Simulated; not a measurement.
Geometry relaxation, with input and output: C2H4OSi

C2H4OSi, computed with RKS PBE-D4/def2-SVP.

Figures and captions count atoms from 1; the log counts them from 0 in places.

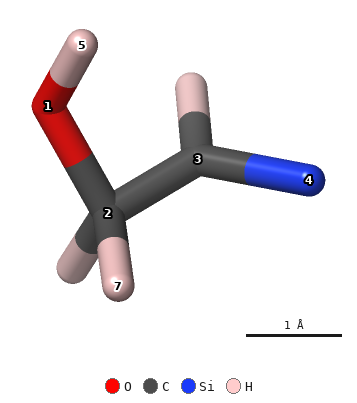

The starting structure (stick view, seen at a tilt; atoms are numbered from 1 in the order of the input).

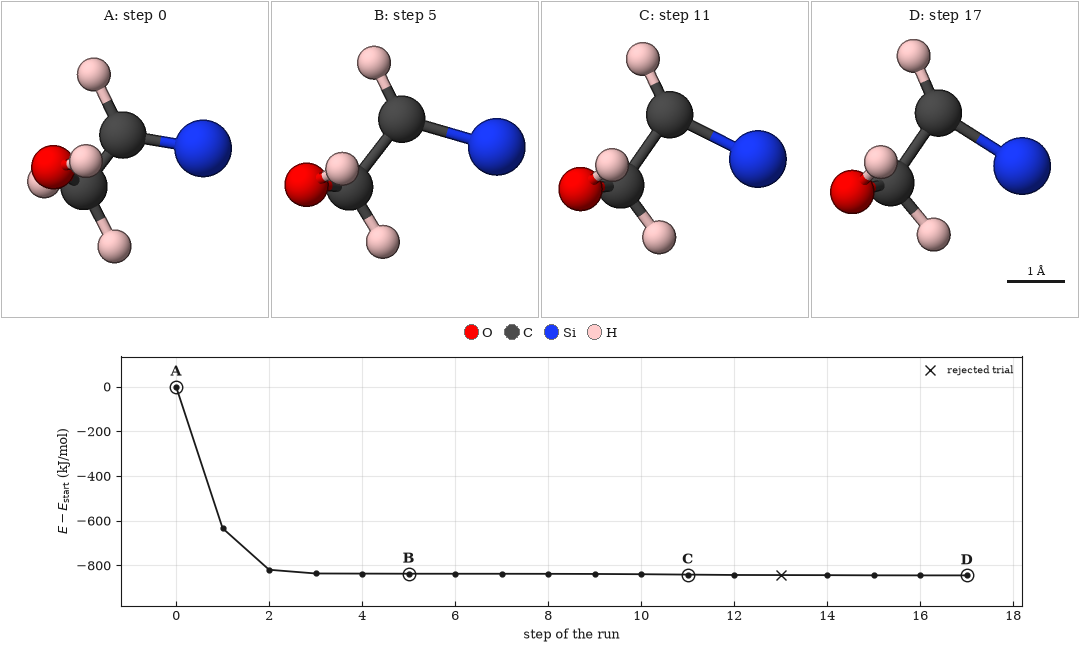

Frames of the relaxation (ball-and-stick view, seen at a tilt) above the curves, on which the letters mark them (the first geometry is step 0 here and step 1 in the log).

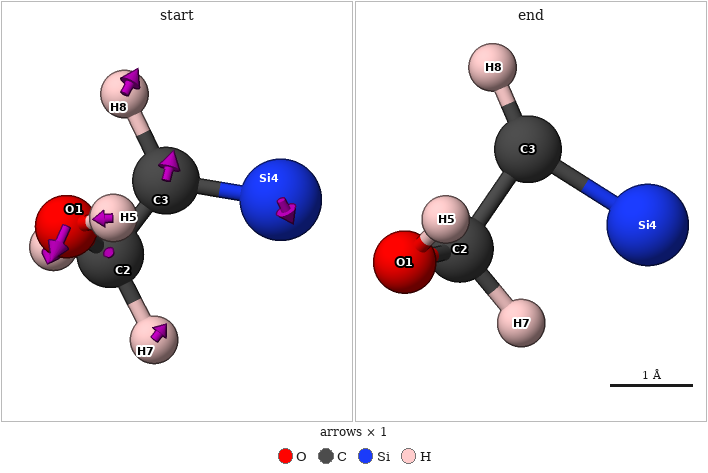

Before (left) and after (right) the relaxation, at one scale (ball-and-stick view, seen at a tilt). The pink arrows give the displacements, at true length. After 17 geometry steps the energy has fallen by 844.3 kJ/mol. Largest force component: 25 eV/Å at the start, 0.022 eV/Å at the end. The line search rejected the trial step at point 13 (counted from 0) and went back. The atom that moves furthest after the best rigid fit is O1 (0.50 Å). By element the largest moves are O 0.50 Å, C 0.41 Å, H 0.39 Å, Si 0.39 Å. Among the contacts that change: C2–C3 1.136 → 1.493 Å, C3–Si4 1.431 → 1.743 Å, O1–C2 1.315 → 1.403 Å, C3–H8 1.181 → 1.098 Å. Among the angles that change: O1–C2–C3 91.6° → 117.5°, C2–C3–Si4 117.7° → 92.2°, Si4–C3–H8 125.1° → 145.7°. (Atoms are counted from 1 in the order of the input.)

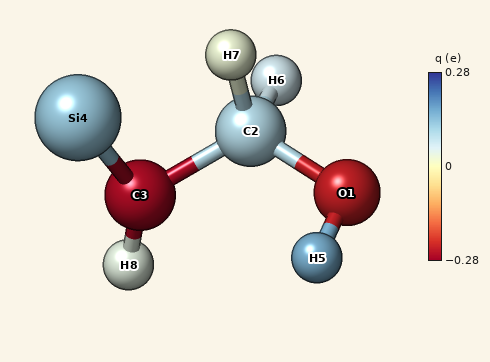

Mulliken charges, as the colour of each atom (ball-and-stick view, seen at an oblique angle; atoms are numbered from 1 in the order of the input). By element: O −0.24, C −0.26 to +0.10, Si +0.12 and H +0.03 to +0.16 e.

These pictures come from the run below.

## The input
```yaml
crystal:
  periodic: [false, false, false]
  atoms:
    - {symbol: O, position_ang: [-0.365222, 0.774267, -0.842624]}
    - {symbol: C, position_ang: [0.064591, 0.454196, 0.358293]}
    - {symbol: C, position_ang: [-0.119004, -0.650028, 0.165081]}
    - {symbol: Si, position_ang: [1.013350, -1.525208, 0.184174]}
    - {symbol: H, position_ang: [0.075156, 0.388558, -1.660269]}
    - {symbol: H, position_ang: [-0.618129, 0.786883, 1.236167]}
    - {symbol: H, position_ang: [1.178685, 0.752503, 0.623562]}
    - {symbol: H, position_ang: [-1.229427, -0.981172, -0.064383]}
basis:
  gaussian: {orbitals: def2-SVP}
hamiltonian: {xc: pbe, dispersion: d4}
relax: {f_tol: 0.03, max_steps: 250}
```

Run as:
```bash
dft run in.yaml --threads 2 --pin off --events-out ev --progress --plain --max-ram 4352MiB
```

## Log
```
Functional definition: PBE
  name "PBE"
  cite "Perdew, Burke & Ernzerhof, Phys. Rev. Lett. 77, 3865 (1996) doi:10.1103/PhysRevLett.77.3865"
  parent pbe
  parameter kappa = 0.804
  parameter beta = 0.06672455060314922
  exchange = pbe_x(kappa = kappa, mu = beta*pi^2/3)
  correlation = pbe_c(beta = beta)
887 factors; their error is unknown
mean field evaluation 1: about -12014.6056 eV, gradient 9.8e1 eV
mean field evaluation 2: about -11874.3281 eV, gradient 2.2e2 eV
mean field evaluation 4: about -12034.3684 eV, gradient 4.0e1 eV
mean field evaluation 8: about -12037.7222 eV, gradient 2.1e-1 eV
mean field evaluation 16: about -12037.6705 eV, gradient 1.4e-3 eV
mean field -12037.67049927 eV, -442.3762314221 hartree, gradient 3.3e-5 eV, S^2 0.000000; 0 other end points of the search recorded, 0 dependent functions left out
the calculation of the forces begins
reference -12037.67052804 eV, -442.3762324795 hartree; 19, 19 occupied and 61, 61 virtual orbitals, 887 factors
relax step   1: F+E_penalty+E_count = -12037.83851381 eV  Δ(F+E_penalty+E_count) = +0.000e0 eV  max|allowed force component| = 2.461e1 eV/Å  Δτ_max = 0.0000 Å  (29 SCF iters, accepted)
these checks for a lower state are left out or cut short: starts, cluster_reference, orbital_swaps, neighbouring_geometries, increment
887 factors; their error is unknown
mean field -12044.23337862 eV, -442.6174127897 hartree, gradient 1.1e-5 eV, S^2 0.000000; 0 other end points of the search recorded, 0 dependent functions left out
[... from here on the field's lines of each further geometry are left out, up to the last ...]
relax step   2: F+E_penalty+E_count = -12044.40304268 eV  Δ(F+E_penalty+E_count) = -6.565e0 eV  max|allowed force component| = 7.977e0 eV/Å  Δτ_max = 0.1923 Å  (35 SCF iters, accepted)
relax step   3: F+E_penalty+E_count = -12046.32722521 eV  Δ(F+E_penalty+E_count) = -1.924e0 eV  max|allowed force component| = 1.559e0 eV/Å  Δτ_max = 0.1972 Å  (35 SCF iters, accepted)
relax step   4: F+E_penalty+E_count = -12046.49987608 eV  Δ(F+E_penalty+E_count) = -1.727e-1 eV  max|allowed force component| = 7.013e-1 eV/Å  Δτ_max = 0.1228 Å  (30 SCF iters, accepted)
relax step   5: F+E_penalty+E_count = -12046.50599380 eV  Δ(F+E_penalty+E_count) = -6.118e-3 eV  max|allowed force component| = 3.251e-1 eV/Å  Δτ_max = 0.0406 Å  (31 SCF iters, accepted)
relax step   6: F+E_penalty+E_count = -12046.51137212 eV  Δ(F+E_penalty+E_count) = -5.378e-3 eV  max|allowed force component| = 1.302e-1 eV/Å  Δτ_max = 0.0254 Å  (32 SCF iters, accepted)
relax step   7: F+E_penalty+E_count = -12046.51261352 eV  Δ(F+E_penalty+E_count) = -1.241e-3 eV  max|allowed force component| = 7.716e-2 eV/Å  Δτ_max = 0.0080 Å  (33 SCF iters, accepted)
relax step   8: F+E_penalty+E_count = -12046.51351466 eV  Δ(F+E_penalty+E_count) = -9.011e-4 eV  max|allowed force component| = 6.903e-2 eV/Å  Δτ_max = 0.0133 Å  (32 SCF iters, accepted)
relax step   9: F+E_penalty+E_count = -12046.51648401 eV  Δ(F+E_penalty+E_count) = -2.969e-3 eV  max|allowed force component| = 2.273e-1 eV/Å  Δτ_max = 0.0465 Å  (31 SCF iters, accepted)
relax step  10: F+E_penalty+E_count = -12046.52208528 eV  Δ(F+E_penalty+E_count) = -5.601e-3 eV  max|allowed force component| = 3.465e-1 eV/Å  Δτ_max = 0.0496 Å  (31 SCF iters, accepted)
relax step  11: F+E_penalty+E_count = -12046.53389629 eV  Δ(F+E_penalty+E_count) = -1.181e-2 eV  max|allowed force component| = 4.961e-1 eV/Å  Δτ_max = 0.0712 Å  (31 SCF iters, accepted)
relax step  12: F+E_penalty+E_count = -12046.55241112 eV  Δ(F+E_penalty+E_count) = -1.851e-2 eV  max|allowed force component| = 5.683e-1 eV/Å  Δτ_max = 0.0814 Å  (30 SCF iters, accepted)
relax step  13: F+E_penalty+E_count = -12046.56943054 eV  Δ(F+E_penalty+E_count) = -1.702e-2 eV  max|allowed force component| = 4.441e-1 eV/Å  Δτ_max = 0.0560 Å  (32 SCF iters, accepted)
relax step  14: F+E_penalty+E_count = -12046.56819237 eV  Δ(F+E_penalty+E_count) = +1.238e-3 eV  max|allowed force component| = 4.699e-1 eV/Å  Δτ_max = 0.1736 Å  (38 SCF iters, rejected (line search))
relax step  15: F+E_penalty+E_count = -12046.57775452 eV  Δ(F+E_penalty+E_count) = -8.324e-3 eV  max|allowed force component| = 7.824e-1 eV/Å  Δτ_max = 0.0743 Å  (32 SCF iters, accepted)
relax step  16: F+E_penalty+E_count = -12046.58559751 eV  Δ(F+E_penalty+E_count) = -7.843e-3 eV  max|allowed force component| = 2.851e-1 eV/Å  Δτ_max = 0.0551 Å  (30 SCF iters, accepted)
relax step  17: F+E_penalty+E_count = -12046.58837911 eV  Δ(F+E_penalty+E_count) = -2.782e-3 eV  max|allowed force component| = 5.251e-2 eV/Å  Δτ_max = 0.0221 Å  (32 SCF iters, accepted)
the calculation of the forces begins
reference -12046.42699525 eV, -442.6980267140 hartree; 19, 19 occupied and 61, 61 virtual orbitals, 887 factors
relax step  18: F+E_penalty+E_count = -12046.58860626 eV  Δ(F+E_penalty+E_count) = -2.271e-4 eV  max|allowed force component| = 2.210e-2 eV/Å  Δτ_max = 0.0061 Å  (33 SCF iters, accepted)
887 factors; their error is unknown
mean field evaluation 160: about -12046.4270 eV, gradient 1.9e-4 eV
mean field -12046.42696583 eV, -442.6980256328 hartree, gradient 1.3e-5 eV, S^2 0.000000; 1 other end points of the search recorded, 0 dependent functions left out
the calculation of the forces begins
reference -12046.42699525 eV, -442.6980267140 hartree; 19, 19 occupied and 61, 61 virtual orbitals, 887 factors
Total energy: -12046.58863568 eV, -442.7039668902 hartree
Atom 0 at    -0.163398     1.235645    -0.893951 Å, force     0.005695    -0.013093     0.007208 eV/Å
Atom 1 at    -0.003047     0.458829     0.262990 Å, force    -0.007319     0.007195    -0.004084 eV/Å
Atom 2 at    -0.346254    -0.991093     0.173707 Å, force    -0.001239     0.022103     0.008555 eV/Å
Atom 3 at     1.316210    -1.466328     0.392662 Å, force     0.005906     0.000048    -0.001613 eV/Å
Atom 4 at    -0.105223     0.608049    -1.642337 Å, force    -0.001881     0.004240    -0.000964 eV/Å
Atom 5 at    -0.469398     1.009029     1.112112 Å, force     0.002223    -0.006852    -0.005235 eV/Å
Atom 6 at     1.142416     0.483752     0.604179 Å, force    -0.006604    -0.010405    -0.001982 eV/Å
Atom 7 at    -1.371306    -1.337884    -0.009362 Å, force     0.003219    -0.003235    -0.001886 eV/Å
Dipole moment:    -0.055278    -0.141138    -0.020067 e Å
```

## Trajectory as extended XYZ (Å, eV, eV/Å), 18 frames, from step=1 to step=18
```
8
Properties=species:S:1:pos:R:3:forces:R:3 step=1 energy=-12037.83851
O    -0.3652    0.7743   -0.8426   -2.3438   7.4919  -7.5243
C     0.0646    0.4542    0.3583    5.4422  24.6101   7.9203
C    -0.1190   -0.6500    0.1651  -20.8944 -21.3768  -2.1312
Si    1.0133   -1.5252    0.1842   16.2568 -12.5865   0.3721
H     0.0752    0.3886   -1.6603   -0.0175   0.1963   1.8057
H    -0.6181    0.7869    1.2362    0.7952   1.1533  -1.0017
H     1.1787    0.7525    0.6236   -0.8204   0.2400  -0.0372
H    -1.2294   -0.9812   -0.0644    1.5819   0.2717   0.5963
8
Properties=species:S:1:pos:R:3:forces:R:3 step=2 energy=-12044.40304
O    -0.3815    0.8946   -0.8786   -0.9880   4.2574  -2.8215
C     0.0575    0.5178    0.3649    1.4849   4.5855   1.5569
C    -0.1688   -0.7907    0.1671   -7.9772  -4.2367   0.6870
Si    1.0900   -1.7012    0.1951    7.2808  -5.3167   0.1923
H     0.0744    0.4585   -1.6380    0.0711  -0.0472   1.0457
H    -0.5922    0.9097    1.2073    0.3336   0.4658  -0.7392
H     1.1528    0.7958    0.6311   -0.7481   0.0160  -0.1647
H    -1.2324   -1.0846   -0.0489    0.5429   0.2758   0.2435
8
Properties=species:S:1:pos:R:3:forces:R:3 step=3 energy=-12046.32723
O    -0.3713    1.0896   -0.9064    0.0419   0.8972  -0.0485
C     0.0400    0.5088    0.3257   -0.0100   1.5588  -0.3614
C    -0.2039   -0.9139    0.2151   -1.2170  -1.1500   0.2641
Si    1.1974   -1.8468    0.2538    1.5474  -1.0631   0.1115
H     0.0542    0.5790   -1.6207    0.0396  -0.1126   0.0958
H    -0.5721    0.9915    1.1170   -0.1031   0.0239   0.0488
H     1.0975    0.7660    0.6077    0.1709   0.0154  -0.0799
H    -1.2418   -1.1741    0.0077   -0.4698  -0.1696  -0.0304
8
Properties=species:S:1:pos:R:3:forces:R:3 step=4 energy=-12046.49988
O    -0.3414    1.2086   -0.9085    0.2078  -0.3028   0.1281
C     0.0311    0.5113    0.2854   -0.0892   0.7013  -0.2114
C    -0.2159   -0.9621    0.1988   -0.1788  -0.3009   0.0888
Si    1.2436   -1.8892    0.3455    0.0459  -0.0174  -0.0094
H     0.0262    0.6581   -1.6296   -0.0844   0.1145  -0.0431
H    -0.5701    0.9829    1.0940   -0.0214  -0.0917   0.0844
H     1.0985    0.7350    0.5653    0.1308  -0.0131   0.0153
H    -1.2720   -1.2445    0.0491   -0.0107  -0.0900  -0.0528
8
Properties=species:S:1:pos:R:3:forces:R:3 step=5 energy=-12046.50599
O    -0.3331    1.2077   -0.9075    0.1176  -0.2418   0.1568
C     0.0319    0.5211    0.2895   -0.0664   0.3251  -0.1318
C    -0.2270   -0.9631    0.2293   -0.0402  -0.1748  -0.2205
Si    1.2468   -1.8801    0.3444   -0.0614   0.0563   0.0411
H     0.0090    0.6472   -1.6325   -0.0462   0.0644  -0.0116
H    -0.5634    0.9905    1.1046    0.0045  -0.0092   0.0212
H     1.1077    0.7316    0.5624    0.0292  -0.0225   0.0389
H    -1.2720   -1.2550    0.0099    0.0629   0.0024   0.1059
8
Properties=species:S:1:pos:R:3:forces:R:3 step=6 energy=-12046.51137
O    -0.3258    1.2186   -0.9065    0.0530  -0.1069   0.0749
C     0.0325    0.5245    0.2812   -0.0229   0.0625  -0.0941
C    -0.2270   -0.9649    0.2054   -0.0278  -0.1302  -0.0074
Si    1.2465   -1.8779    0.3665   -0.0946   0.0932  -0.0162
H     0.0040    0.6650   -1.6418   -0.0288   0.0358   0.0135
H    -0.5632    0.9792    1.1052    0.0176   0.0052  -0.0186
H     1.1112    0.7249    0.5600   -0.0142  -0.0137   0.0268
H    -1.2781   -1.2694    0.0300    0.1176   0.0539   0.0211
8
Properties=species:S:1:pos:R:3:forces:R:3 step=7 energy=-12046.51261
O    -0.3228    1.2154   -0.9056    0.0212  -0.0190   0.0253
C     0.0322    0.5245    0.2808   -0.0067   0.0035  -0.0428
C    -0.2285   -0.9651    0.2053   -0.0204  -0.0772   0.0073
Si    1.2460   -1.8718    0.3614   -0.0245   0.0561  -0.0053
H     0.0034    0.6632   -1.6425   -0.0112   0.0070   0.0006
H    -0.5632    0.9812    1.1033    0.0056   0.0017  -0.0037
H     1.1101    0.7217    0.5650    0.0037  -0.0040   0.0139
H    -1.2772   -1.2690    0.0323    0.0323   0.0319   0.0048
8
Properties=species:S:1:pos:R:3:forces:R:3 step=8 energy=-12046.51352
O    -0.3168    1.2149   -0.9049   -0.0015   0.0377  -0.0136
C     0.0318    0.5232    0.2794    0.0043  -0.0690   0.0114
C    -0.2328   -0.9670    0.2059   -0.0099  -0.0117   0.0014
Si    1.2485   -1.8591    0.3584    0.0235   0.0386   0.0042
H     0.0006    0.6618   -1.6442    0.0024  -0.0162  -0.0064
H    -0.5618    0.9824    1.1014   -0.0028   0.0015   0.0076
H     1.1098    0.7139    0.5700    0.0208   0.0063   0.0005
H    -1.2793   -1.2701    0.0341   -0.0368   0.0127  -0.0051
8
Properties=species:S:1:pos:R:3:forces:R:3 step=9 energy=-12046.51648
O    -0.2978    1.2155   -0.9029   -0.0270   0.1322  -0.1035
C     0.0307    0.5173    0.2763    0.0067  -0.2273   0.1074
C    -0.2483   -0.9727    0.2054    0.0246   0.1005  -0.0094
Si    1.2594   -1.8143    0.3527    0.0890   0.0396   0.0201
H    -0.0078    0.6559   -1.6480    0.0159  -0.0474   0.0001
H    -0.5562    0.9841    1.0982   -0.0099   0.0036   0.0280
H     1.1108    0.6884    0.5813    0.0578   0.0197  -0.0199
H    -1.2909   -1.2742    0.0369   -0.1570  -0.0209  -0.0227
8
Properties=species:S:1:pos:R:3:forces:R:3 step=10 energy=-12046.52209
O    -0.2790    1.2171   -0.9012   -0.0223   0.1777  -0.1698
C     0.0293    0.5104    0.2739   -0.0178  -0.3465   0.1513
C    -0.2646   -0.9778    0.2032    0.0807   0.1612  -0.0087
Si    1.2709   -1.7661    0.3499    0.0999   0.0718   0.0280
H    -0.0163    0.6491   -1.6507    0.0127  -0.0530   0.0251
H    -0.5490    0.9854    1.0971   -0.0082   0.0073   0.0398
H     1.1130    0.6614    0.5900    0.0887   0.0234  -0.0302
H    -1.3042   -1.2795    0.0378   -0.2338  -0.0419  -0.0355
8
Properties=species:S:1:pos:R:3:forces:R:3 step=11 energy=-12046.53390
O    -0.2521    1.2195   -0.8988    0.0030   0.2040  -0.2702
C     0.0268    0.5004    0.2706   -0.0903  -0.4961   0.1943
C    -0.2874   -0.9846    0.1997    0.2264   0.2386   0.0009
Si    1.2861   -1.6966    0.3474    0.0608   0.1273   0.0343
H    -0.0293    0.6398   -1.6540   -0.0013  -0.0356   0.0829
H    -0.5377    0.9875    1.0961    0.0022   0.0132   0.0535
H     1.1162    0.6221    0.6011    0.1323   0.0216  -0.0418
H    -1.3227   -1.2881    0.0378   -0.3331  -0.0731  -0.0539
8
Properties=species:S:1:pos:R:3:forces:R:3 step=12 energy=-12046.55241
O    -0.2223    1.2229   -0.8967    0.0408   0.1699  -0.3214
C     0.0230    0.4880    0.2675   -0.2205  -0.5683   0.1783
C    -0.3118   -0.9915    0.1942    0.4044   0.3011   0.0198
Si    1.3013   -1.6166    0.3497   -0.0284   0.1551   0.0319
H    -0.0453    0.6295   -1.6558   -0.0173   0.0033   0.1458
H    -0.5223    0.9899    1.0974    0.0236   0.0203   0.0530
H     1.1207    0.5770    0.6094    0.1755   0.0148  -0.0404
H    -1.3433   -1.2992    0.0343   -0.3782  -0.0963  -0.0671
8
Properties=species:S:1:pos:R:3:forces:R:3 step=13 energy=-12046.56943
O    -0.2036    1.2269   -0.8963    0.0487   0.1159  -0.1819
C     0.0178    0.4778    0.2666   -0.2749  -0.4441   0.0754
C    -0.3255   -0.9941    0.1878    0.3377   0.2665   0.0246
Si    1.3092   -1.5623    0.3605   -0.0499   0.1152   0.0195
H    -0.0593    0.6220   -1.6524   -0.0155  -0.0076   0.0959
H    -0.5073    0.9921    1.1028    0.0333   0.0204   0.0284
H     1.1256    0.5461    0.6067    0.1825   0.0097  -0.0099
H    -1.3570   -1.3085    0.0242   -0.2621  -0.0759  -0.0519
8
Properties=species:S:1:pos:R:3:forces:R:3 step=14 energy=-12046.56819 accepted=F
O    -0.1408    1.2400   -0.8911    0.0195  -0.4263  -0.1429
C    -0.0059    0.4450    0.2628   -0.4699   0.2216  -0.0889
C    -0.3645   -0.9992    0.1683    0.2813   0.1121   0.0370
Si    1.3297   -1.3943    0.3993   -0.2339  -0.2804  -0.0761
H    -0.1118    0.5967   -1.6394   -0.0124   0.2877   0.2323
H    -0.4548    1.0057    1.1197    0.0736  -0.0387  -0.0996
H     1.1421    0.4479    0.5969    0.1792   0.1306   0.1133
H    -1.3941   -1.3419   -0.0163    0.1626  -0.0065   0.0249
8
Properties=species:S:1:pos:R:3:forces:R:3 step=15 energy=-12046.57776
O    -0.1842    1.2399   -0.8971   -0.0088  -0.0778   0.3838
C    -0.0063    0.4593    0.2684    0.2256   0.3480  -0.1561
C    -0.3302   -0.9886    0.1732   -0.7824  -0.1439  -0.0939
Si    1.3084   -1.4982    0.3980    0.3298  -0.0132   0.0271
H    -0.0876    0.6086   -1.6322   -0.0087  -0.0946  -0.2199
H    -0.4735    1.0071    1.1205   -0.0118  -0.0505  -0.0652
H     1.1397    0.5026    0.5830   -0.0272  -0.0267   0.0671
H    -1.3663   -1.3307   -0.0138    0.2835   0.0588   0.0572
8
Properties=species:S:1:pos:R:3:forces:R:3 step=16 energy=-12046.58560
O    -0.1546    1.2325   -0.8927   -0.0093  -0.0123  -0.0124
C    -0.0060    0.4527    0.2635    0.0007   0.1326  -0.0243
C    -0.3540   -0.9911    0.1681    0.2851  -0.0894   0.0816
Si    1.3254   -1.4466    0.3884   -0.2687   0.0209  -0.0374
H    -0.1060    0.6013   -1.6393   -0.0010   0.0209  -0.0002
H    -0.4687    1.0072    1.1115    0.0073   0.0001   0.0113
H     1.1459    0.4793    0.6078   -0.0606  -0.0586  -0.0076
H    -1.3820   -1.3353   -0.0073    0.0465  -0.0142  -0.0110
8
Properties=species:S:1:pos:R:3:forces:R:3 step=17 energy=-12046.58838
O    -0.1640    1.2338   -0.8946    0.0074   0.0037   0.0023
C    -0.0020    0.4603    0.2642   -0.0465  -0.0525  -0.0313
C    -0.3458   -0.9907    0.1774   -0.0133   0.0416  -0.0149
Si    1.3162   -1.4667    0.3866    0.0355  -0.0159   0.0121
H    -0.1016    0.6070   -1.6436   -0.0028   0.0020   0.0193
H    -0.4722    1.0082    1.1118    0.0050   0.0136   0.0067
H     1.1398    0.4833    0.6056    0.0387   0.0221   0.0074
H    -1.3704   -1.3352   -0.0074   -0.0239  -0.0146  -0.0016
8
Properties=species:S:1:pos:R:3:forces:R:3 step=18 energy=-12046.58861
O    -0.1634    1.2356   -0.8940    0.0057  -0.0131   0.0072
C    -0.0030    0.4588    0.2630   -0.0073   0.0072  -0.0041
C    -0.3463   -0.9911    0.1737   -0.0012   0.0221   0.0086
Si    1.3162   -1.4663    0.3927    0.0059   0.0000  -0.0016
H    -0.1052    0.6080   -1.6423   -0.0019   0.0042  -0.0010
H    -0.4694    1.0090    1.1121    0.0022  -0.0069  -0.0052
H     1.1424    0.4838    0.6042   -0.0066  -0.0104  -0.0020
H    -1.3713   -1.3379   -0.0094    0.0032  -0.0032  -0.0019
```

## Results in brief

```tsv
quantity	value
outcome	converged
total energy	−12046.5886 eV
mean-field energy	−12046.4270 eV
dispersion energy	−0.1616 eV
SCF solution under orbital rotations	stable
largest force (length of the vector) at the end	0.024 eV/Å
dipole moment	0.73 D
hardware	2 threads of Arm Neoverse V2, 23 GiB of memory available, shared host
wall time	20 s (CPU time 36 s)
peak memory	0.14 GiB
```
